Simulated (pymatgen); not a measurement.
# Reading strain from powder lines: Sr₂Si

Sr₂Si (space group Pnma, No. 62); a = 8.130 Å, b = 5.160 Å and c = 9.540 Å. Kinematic patterns for X-rays of 1.39222 Å, computed for this cell and for copies with all axes scaled by +0.5 % and +2.0 %.

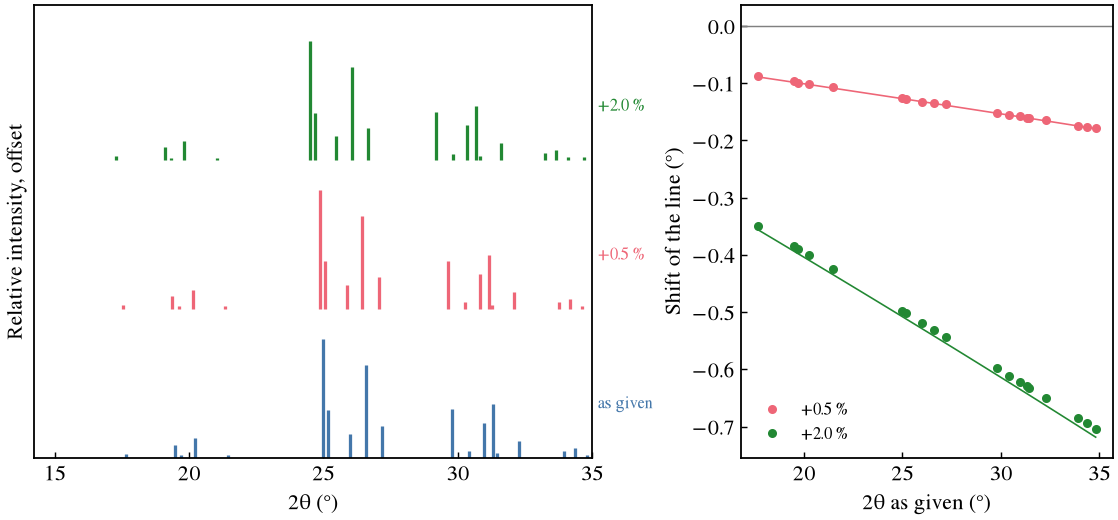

When every axis grows by 2.0 %, (011) at 17.64° moves by −0.35° and (311) at 34.82° by −0.70°. Differentiating Bragg's law gives Δ(2θ) = −2 tan θ · Δd/d (the curves on the right), so the same strain shifts lines at high angles most. That's why lattice constants are best taken from them.

What the underlying runs cost (pymatgen, X-ray powder pattern, Sr2Si): 3 runs, 1.3 s each, on 1 thread of Arm Neoverse V2, shared host.
